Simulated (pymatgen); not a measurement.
# AlAu: X-ray and neutron lines compared

AlAu (space group P2₁/m, No. 11), with a = 6.325 Å, b = 3.329 Å, c = 6.400 Å and β = 93.1°. Both patterns were computed from this one structure by kinematic theory, for Cu Kα₁ radiation (1.5406 Å) and neutrons of 1.494 Å (nuclear scattering alone). The axis d doesn’t depend on the wavelength, so lines of the same planes stand at the same place.

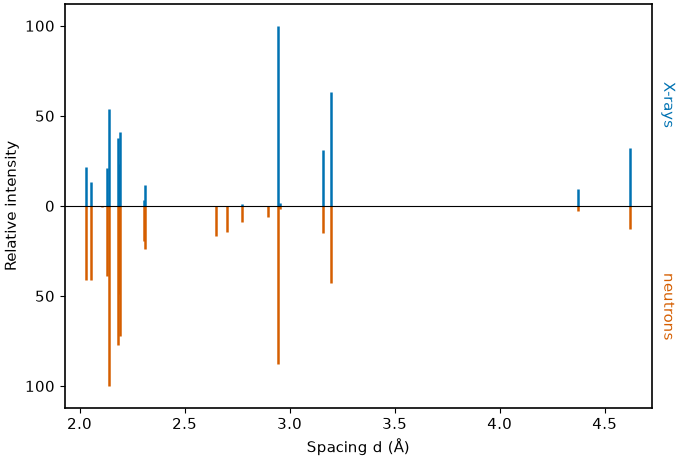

In the range that both cover, (110) (d = 2.945 Å) is the strongest line with X-rays and (112) (d = 2.138 Å) with neutrons. (112) goes from 54 % with X-rays to 100 % with neutrons. X-rays scatter from electrons, so Au with 79 of them outweighs Al with 13, and the atoms' scattering falls off towards small d. Neutrons scatter from nuclei, without such a fall-off, and with scattering lengths that have nothing to do with the number of electrons: 7.6 fm for Au and 3.4 fm for Al. The X-ray pattern was computed with B factors of 0.7 to 1.4 Å², the neutron pattern with B factors of 0.6 to 1.0 Å². Both patterns are scaled to their strongest line in the range shown; lines under about 1 % are missing.

Measured cost of the runs behind these results (pymatgen, AlAu), all on 1 thread of Arm Neoverse V1, shared host:

| run | wall time |
| --- | --- |
| X-ray powder pattern | 1.5 s |
| neutron powder pattern | 1.4 s |
